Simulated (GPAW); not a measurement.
# Electron bands of Cu₃Au

Auricupride (Cu₃Au), cubic, space group Pm3̄m (No. 221), a = 3.740 Å. The plot shows bands taken from a PBE calculation by GPAW (a plane-wave cutoff of 420 eV and 10 × 10 × 10 k-points). Zero is the Fermi level.

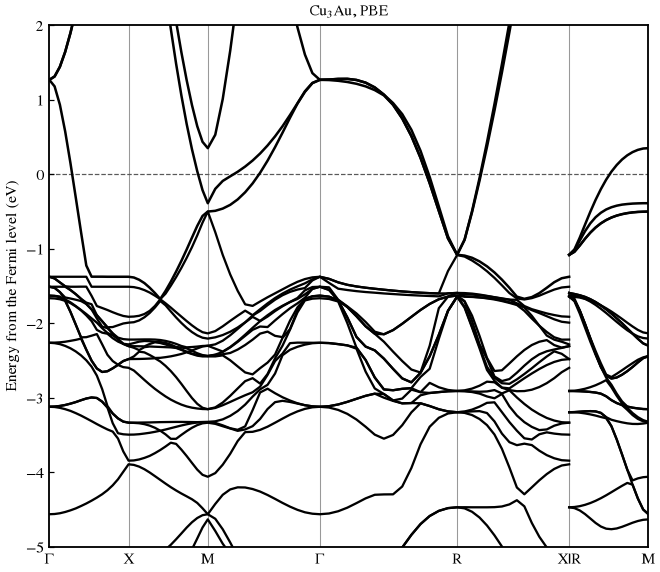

Three bands cross the Fermi level on these lines, so there is no gap. The lowest of them runs from −1.68 eV between X and M (about 40 % of the way from X) to 1.27 eV at Γ. Another, higher up, runs from −1.08 eV at R to 5.87 eV at X. Spin–orbit coupling is left out; with Au in the crystal it would split and shift some of these bands, gaps included.

The run (GPAW, SCF and bands, PBE, Cu3Au, 4 atoms, k-mesh 10×10×10, cutoff 420 eV, dense mesh 14×14×14) took 2 min on 4 MPI ranks of Intel Xeon at 2.60GHz (Ice Lake), shared host.
